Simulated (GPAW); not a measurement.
# Momentum dependence of losses in PtS₂

PtS₂ in the trigonal space group P3̄m1, a = 3.543 Å and c = 5.039 Å. GPAW computed the loss function with PBE in the random-phase approximation, with local fields, on 15 × 15 × 9 k-points and with Lorentzian lines of 0.30 eV full width. Each curve belongs to one momentum that the fast electron hands over, and is widened by a Gaussian of 0.8 eV, much as a spectrometer would do.

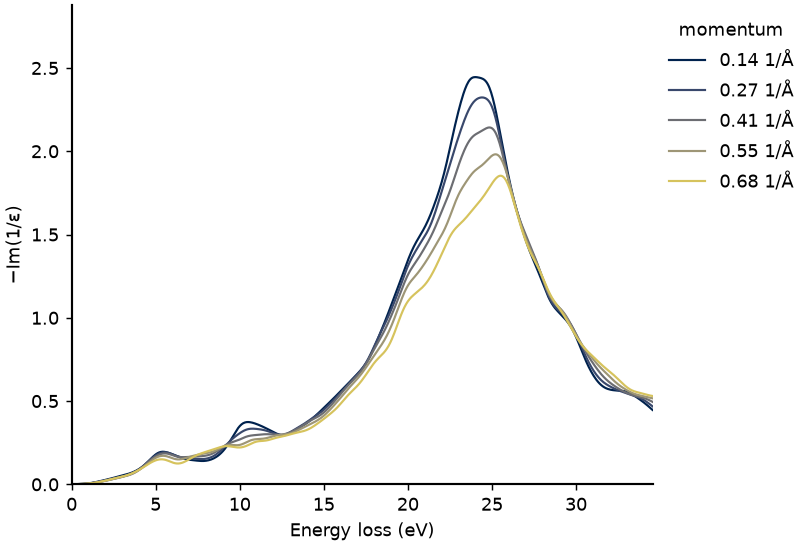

```
momentum (1/Å)  highest point (eV)  its height
          0.14                24.0        2.45
          0.27                24.4        2.32
          0.41                24.9        2.14
          0.55                25.2        1.98
          0.68                25.5        1.85
```

The highest point moves up with momentum, from 24.0 to 25.5 eV. Its height falls with each step. All momenta lie at a right angle to the main axis.

The run also holds a curve at 0.82 1/Å, not shown here.

Wall times in the study that this comes from, which may hold more runs than are used here (GPAW, PBE, PtS2, 3 atoms, cutoff 500 eV), all on 1 thread of Arm Neoverse V2, shared host:

| run | k-mesh | local-field cutoff | wall time |
| --- | --- | --- | --- |
| SCF | 9×9×5 | – | 19 s |
| states at fixed density | 15×15×9 | – | 5.4 min |
| loss spectrum | 15×15×9 | 50 eV | 8.6 min |

Each time is that of one step. Some steps read the files of earlier runs, which need not all be listed here.
